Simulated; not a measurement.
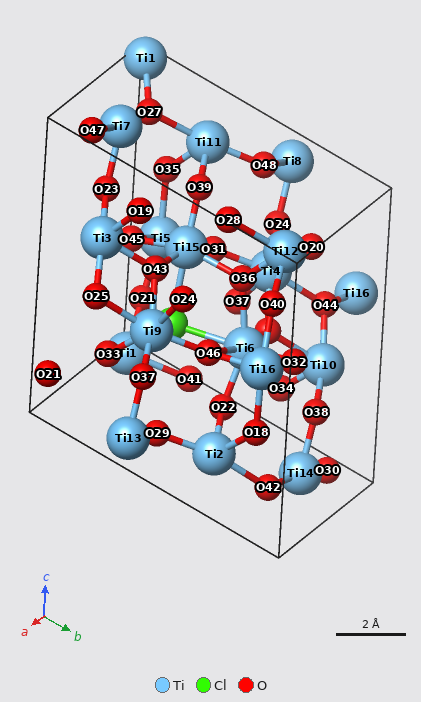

**Figure 1.** The structure as given in the input (ball-and-stick view of the cell of the calculation, seen slightly off an axis; atoms are numbered from 1 in the order of the input). An atom can appear more than once, as a periodic image.

**Single-point calculation of Ti$_{16}$ClO$_{31}$ (part 1 of 2)**

System: Ti$_{16}$ClO$_{31}$ (defect cell, 48 atoms in the cell).
Method: DFT PBE, scalar-relativistic, plane waves, PAW, spin-polarised.

The structure derives from an entry of the Crystallography Open Database. Figures and captions count atoms from 1; the log counts them from 0 in places.

What the program printed:
```
Warning: the band count 211 (scf.n_extra_bands) hosts the net moment |M| = 0.6600 μB (N_el = 385) but caps the reachable moment at 2·n_bands − N_el = 37.0000 μB, below the 241 bands that the automatic rule leaves for it — a moment growing past the seed, or the majority channel's smearing tail, pins there with fewer empty majority states than that count leaves; raise or omit scf.n_extra_bands unless the cap is intended
Warning: checkpoint.read: spin seed differs: saved b351ee075e7d…, current 68432542a6b7…; the loaded state replaces the seed-built initial guess (but the starting_ns of a DFT+U solve that opens without the state's occupation matrices), so the run may converge into the producing seed's basin, or, where the symmetry group that follows from this deck's starting moments and starting_ns does not hold the saved magnetisation, lose that magnetisation at its first build. Where atoms have moved since the state was saved, this difference can also decide whether moments are moved with them. A self-consistent run of this deck without the state starts from its starting moments and, under a DFT+U term, its starting_ns
scf.n_extra_bands = 18 over 193 filled bands (N_el = 385.0): the run solves 211 bands
Engine: dft, aarch64-unknown-linux-gnu
Pseudopotentials: kind: paw
Pseudopotential: Ti, paw, valence charge 12, recommended cutoff 420 eV (normal), Ti.paw
Pseudopotential: Cl, paw, valence charge 7, recommended cutoff 420 eV (normal), Cl.paw
Pseudopotential: O, paw, valence charge 6, recommended cutoff 420 eV (normal), O.paw
Functional definition: PBE
  parameter kappa = 0.804
  parameter beta = 0.06672455060314922
  exchange = pbe_x(kappa = kappa, mu = beta*pi^2/3)
  correlation = pbe_c(beta = beta)
Crystal: 48 atoms, lattice volume = 490.323 Å³
Basis set: ecut = 420 eV, 9621 PW (Γ), exchange–correlation on 120×120×120 points (8 copies of the dense FFT grid, shifted against one another)
Bands: 211, of which v1, the nominal top of the filled ones, is band 193 counted from 1 (192 counted from 0)
Symmetry: 1 space group operations
Space group: P1 (ITA 1), of the structure as read, at distance tolerance 7.9e-5 Å
Magnetic group: BNS 1.1 (UNI 1), of the structure as read, at distance tolerance 7.9e-5 Å
k-points: 8
Non-local potential: Ti, projectors of the file, l = 0: 3, l = 1: 2, l = 2: 3, l = 3: 1
Non-local potential: Cl, projectors of the file, l = 0: 2, l = 1: 2, l = 2: 2
Non-local potential: O, projectors of the file, l = 0: 2, l = 1: 2, l = 2: 1
PAW form: soft (Blöchl's): semilocal exchange-correlation on the pseudo side does not see the compensation charge
PAW one-centre angular grid: Ti, 590 points (default); XC on 64 Gauss nodes
PAW one-centre angular grid: Cl, 110 points (default); XC on 64 Gauss nodes
PAW one-centre angular grid: O, 110 points (default); XC on 64 Gauss nodes
Initial density: read from a saved state, or passed on in memory by an earlier SCF of this step, an earlier step, the calling program or the single point that the run made first
Stability of the state it starts from, as read at its close in the collinear treatment: not read negative (Ritz values of 1 − χ₀K, real part plus size of imaginary part, from 1.1 to 1.2, by its mixing steps under no symmetry); its run was given moments
Starting moments: Σ|m| = 0.68 μB on 17 of 48 sites; this step starts from the density that it was given
Initial wavefunctions: pseudopotential atomic-orbital guess
Functional: x = pbe(κ = 0.804, μ = 0.2195149727645171), c = pbe(β = 0.06672455060314922)
iter 1 solved again at ethr=1.37e-8 eV; its pass at ethr=3.10e-3 eV (dr2=5.27e-5 eV) is discarded
SCF iter   1: F=—  HF=-58728.749025 eV  |F-HF|=—  |Δ(HF+E_count)|=         —  Δρ=5.94e-7 (↑5.94e-7 ↓3.84e-7)  dr2=5.31e-9  dr2_m=1.45e-10  M=0.972 μB ∫|m|=1.159 μB  β_m=0.30  ethr=1.37e-8  ⟨swp⟩=5.2  Hψ=24882  notcnv=0
preconditioner: auto → Kerker (q_TF=auto, 2.621 Å⁻¹)  [metal: Δε(μ)=0.039 eV  Ē_g=9.079 eV  σ=0.050 eV  W_gap=0.41  n_scr=154 (ndim 8)  ℏωp=26.9 eV  f_vac=0.014  D(μ)=5.65/eV (n_scr^D=18)]
spin=Collinear: Kerker preconditioning applied to the charge; magnetization (m = ρ↑ − ρ↓) channel mixes plain (no charge-response kernel on spin).
SCF iter   2: F=-58728.749025 eV  HF=-58728.749025 eV  |F-HF|=3.42e-10  |Δ(HF+E_count)|=   8.19e-9  Δρ=2.15e-7 (↑2.15e-7 ↓1.82e-7)  dr2=1.30e-9  dr2_m=1.93e-11  M=0.972 μB ∫|m|=1.159 μB  ethr=1.38e-12  ⟨swp⟩=4.1  Hψ=8609  notcnv=0
SCF 1 converged in 2 iterations: F = -58728.749025 eV  dr2 = 1.30e-9
  greatest PAW one-centre occupation: 0.999 electrons in one spin orbital (limit 2), on the Ti atom at site 2 (counted from 0), in its partial waves of l = 0
NSCF: frozen V_eff on 8 k-points
SCF converged after 2 iterations
Magnetization: 0.9717 μB (192.9858 up, 192.0142 down)
Absolute magnetization: 1.1582 μB (∫|ρ↑−ρ↓|, with the PAW one-centre terms)
Spin contamination: 0.0066 ħ² per cell (⟨S²⟩ above its minimum at these occupations)
Per-site moments (μB) at R_I (Å): [(0.13966833371652823, 0.760055901937538), (0.017930265487891034, 0.7699892865570285), (0.01880682049887496, 0.7668034038138811), (0.021605221750310957, 0.7680367718174029), (0.03646705722679756, 0.7690720613329776), (0.0205260802139011, 0.7509036798212856), (0.05247821449741196, 0.7688571634123241), (0.01484942388608015, 0.7758078050171938), (0.03878490967810189, 0.770796057634061), (0.014957950974184921, 0.7637946862002897), (0.011947964452547854, 0.7609123248401087), (0.10502451033615139, 0.7682770991104064), (0.014091499605704086, 0.7709161811579754), (0.038675136850788536, 0.7703597574481778), (0.04401941921746324, 0.7441045036787546), (0.08711087424510647, 0.7625294715021275), (-0.0013898615097251562, 0.9407333232612688), (-0.0015552035673813476, 0.7731755469811088), (-0.0009866325432421816, 0.7668034038138811), (-0.0021737296843621166, 0.7680367718174029), (-0.0034541419734292486, 0.770820934853457), (-0.001662361566052011, 0.7746789514408204), (-0.0010536024782478114, 0.7754524339536163), (-0.0009823841126072443, 0.7758078050171938), (-0.0015771161949560135, 0.7690720613329776), (-0.0009458066710173295, 0.7617806992160869), (-0.005839728855842474, 0.7688571634123241), (-0.002111022871614068, 0.7762201679721586), (-0.001562690210120421, 0.7699892865570285), (-0.004729473738158048, 0.772542014752449), (-0.001473496496078149, 0.7743945146988382), (-0.0013571269553873597, 0.7509036798212856), (-0.003118170018193175, 0.7792271204644242), (-0.00042367272957431496, 0.7742007104532349), (-0.00026162967130849895, 0.7703846713965824), (-0.004916188396850567, 0.7868385437560164), (-0.0016031894578381264, 0.7709161811579754), (-0.0012147190492858546, 0.7703597574481778), (-0.0024565691251205285, 0.7441045036787546), (-0.0008581863092670819, 0.760055901937538), (-0.0022705728402543767, 0.7756650471783739), (-0.002725885904822617, 0.7711540733651533), (-0.0027372622599469458, 0.785184036290989), (-0.0028747092015795127, 0.7625294715021275), (-0.002123819497293879, 0.7637946862002897), (-0.004296258712737434, 0.770796057634061), (-0.004136165398633953, 0.7682770991104064), (-9.316226552337686e-5, 0.7609123248401087)]
Free energy (F): -58728.749025 eV
Harris-Foulkes:  -58728.749025 eV  (|F-HF|=3.42e-10)
Internal energy: -58728.741963 eV  (E = F + TS)
E sigma→0 (E₀):  -58728.745494 eV
Entropy (-TS):   -0.007062 eV (-0.147 meV/atom)
Fermi energy:    11.993409 eV
--- Per-component energies (eV) ---
  E_band       = -2869.720964
  E_kinetic    = 9993.497373
  E_local      = -23713.036083  (includes V_loc(G=0)·N_el)
  E_nonlocal   = 1564.254023
  E_hartree    = 9047.562169
  E_xc         = -3982.786562
  E_vxc        = -5030.743660  (∫ρ·V_xc dr)
  E_paw        = -22285.449162  (= ΣΔE_a)
  E_vpaw       = -3778.893380  (= ΣTr[D̂ρ^β])
  E_aug_tail   = 0.077966  (compensation charges beyond the density's cutoff)
  E_ewald      = -29352.861687
  E_smearing   = -0.007062  (= −TS)
  E_closure    = -0.000000  (closes the sum)
  Σ components = -58728.749025   (vs F -58728.749025, Δ=0.00e0)
--- Forces (eV/Å), atoms counted from 1 ---
  atom   1  Ti    -0.01805844    -0.02983806    -0.02035510
  atom   2  Ti     0.00109437    -0.00369287     0.01143487
  atom   3  Ti     0.01600835    -0.00484230    -0.00242514
  atom   4  Ti     0.01282033     0.01125795    -0.01833988
  atom   5  Ti    -0.00515581    -0.01876709     0.01445093
  atom   6  Ti    -0.00590419     0.00607363     0.01529735
  atom   7  Ti     0.00002528    -0.00588721    -0.00779333
  atom   8  Ti     0.00828562    -0.00436647    -0.00137943
  atom   9  Ti    -0.00028218    -0.00000120    -0.00806116
  atom  10  Ti     0.01182281    -0.00203645    -0.00498364
  atom  11  Ti    -0.00727873    -0.00035378     0.00919504
  atom  12  Ti    -0.01688822     0.00943772     0.03543002
  atom  13  Ti    -0.00864222    -0.00925643    -0.00712976
  atom  14  Ti    -0.00340135    -0.01082339     0.00922139
  atom  15  Ti     0.00598354    -0.00038733     0.01498880
  atom  16  Ti     0.00216848     0.02181417     0.01107641
  atom  17  Cl     0.00005420    -0.00618705    -0.01367959
  atom  18  O      0.00287793    -0.00936824     0.01586921
  atom  19  O     -0.00100079     0.00261850     0.00249099
  atom  20  O     -0.01465098     0.00687288    -0.00235614
  atom  21  O      0.02371795     0.02725403    -0.01556351
  atom  22  O      0.00927078     0.00846211    -0.02195527
  atom  23  O      0.00153508    -0.01294867    -0.00433684
  atom  24  O     -0.00457296    -0.01070530     0.00554270
  atom  25  O     -0.00346868     0.00890437     0.00624396
  atom  26  O     -0.01399613     0.00332676     0.00739791
  atom  27  O      0.00022244     0.00254577     0.00744395
  atom  28  O      0.00223720     0.00730604    -0.01245293
  atom  29  O     -0.00299068     0.00286070    -0.00002955
  atom  30  O     -0.00088796    -0.00597645     0.01279990
  atom  31  O      0.00704893     0.00398933     0.00005058
  atom  32  O     -0.00631502     0.00338227    -0.02136821
  atom  33  O      0.00101969     0.00929024    -0.00405974
  atom  34  O     -0.00775170     0.01164105    -0.00818571
  atom  35  O     -0.00260510    -0.00920313    -0.00000475
  atom  36  O      0.00848168    -0.00711581    -0.00055680
  atom  37  O      0.00211333    -0.02541846     0.00396940
  atom  38  O     -0.00006560    -0.00451222    -0.00568245
  atom  39  O     -0.00599079     0.00421410     0.00058538
  atom  40  O      0.00050327    -0.00992867    -0.00994622
  atom  41  O      0.00999583     0.00655664     0.00500314
  atom  42  O      0.00530110     0.00444209    -0.00247137
  atom  43  O      0.00295856     0.00980201     0.01231465
  atom  44  O     -0.00747574     0.00437870     0.01102223
  atom  45  O     -0.00451778     0.00463933    -0.00236902
  atom  46  O      0.00362869    -0.00214890    -0.02088216
  atom  47  O      0.00044757     0.01205834    -0.00294452
  atom  48  O      0.00227269     0.00063893     0.00748212
  max |Σ_I F_I| component: 5.33e-6 eV/Å
--- Band table (eV; the first three rows and the last of 16) ---
  k-point 0 ↑: bands = ["-47.0221", "-47.0179", "-46.9940", "-46.9822", "-46.9764", "-46.9660", "-46.9331", "-46.9286", "-46.9233", "-46.9139", "-46.9100", "-46.8835", "-46.8551", "-46.8353", "-46.7834", "-46.6542", "-23.4534", "-23.4144", "-23.3936", "-23.3919", "-23.3817", "-23.3771", "-23.3614", "-23.3512", "-23.3423", "-23.3281", "-23.3230", "-23.3098", "-23.3059", "-23.2942", "-23.2885", "-23.2720", "-23.2666", "-23.2627", "-23.2507", "-23.2455", "-23.2382", "-23.2282", "-23.2238", "-23.2183",
      "-23.2108", "-23.1925", "-23.1897", "-23.1880", "-23.1837", "-23.1711", "-23.1696", "-23.1614", "-23.1564", "-23.1520", "-23.1453", "-23.1385", "-23.1276", "-23.1259", "-23.1158", "-23.1077", "-23.0957", "-23.0933", "-23.0689", "-23.0615", "-23.0035", "-22.9731", "-22.9647", "-22.8918", "-8.5702", "-7.7976", "-7.7717", "-7.6086", "-7.4817", "-7.4493", "-7.4439", "-7.4183", "-7.3820", "-7.3319", "-7.3094", "-7.2877", "-7.2598", "-7.2445", "-7.1471", "-7.0979",
      "-7.0385", "-7.0298", "-6.9903", "-6.9395", "-6.9331", "-6.9118", "-6.8937", "-6.8869", "-6.8801", "-6.8533", "-6.8346", "-6.7996", "-6.6708", "-6.6441", "-6.5817", "-4.9961", "4.1157", "4.2947", "4.4529", "4.5595", "4.6467", "4.7323", "4.7591", "4.7955", "4.8403", "4.8728", "4.9006", "4.9214", "4.9853", "5.0688", "5.0844", "5.1056", "5.1578", "5.1819", "5.2364", "5.2861", "5.2965", "5.3886", "5.3998", "5.4374",
      "5.5400", "5.5701", "5.5990", "5.6194", "5.6914", "5.8533", "6.0214", "6.0532", "6.0948", "6.1375", "6.1653", "6.2193", "6.2465", "6.3254", "6.3514", "6.3938", "6.4132", "6.4619", "6.5013", "6.5499", "6.5989", "6.6616", "6.6799", "6.7125", "6.7276", "6.7667", "6.8148", "6.8430", "6.9000", "6.9586", "6.9944", "7.0042", "7.0449", "7.0925", "7.1168", "7.2686", "7.3012", "7.3487", "7.4240", "7.5146",
      "7.5201", "7.5410", "7.6289", "7.6439", "7.6792", "7.7357", "7.7371", "7.8031", "7.8776", "7.9763", "8.0153", "8.1140", "8.2097", "8.3166", "8.3614", "8.5782", "8.6435", "8.6827", "8.7420", "8.7481", "8.7811", "8.7993", "8.8457", "8.8543", "8.8761", "8.8962", "8.9262", "8.9561", "9.0215", "9.1173", "9.2480", "9.3770", "11.9413", "12.0808", "12.1117", "12.1349", "12.2173", "12.2275", "12.2345", "12.2689",
      "12.2805", "12.3358", "12.3499", "12.3742", "12.3859", "12.4370", "12.4619", "12.4713", "12.5244", "12.5968", "12.6552"]
```

Run time: the run behind this (48 atoms in its input, 2 SCF iterations) needed 7.9 min of wall time on 4 threads of Arm Neoverse N1, with a peak memory of 4.4 GiB. Launch command: `dft run input.yaml --threads 4 --pin off --max-ram 10240MiB --backend cpu --events-out ev --progress --plain --runs-dir out`. The machine was shared, so the time is rough. The program was a development build.
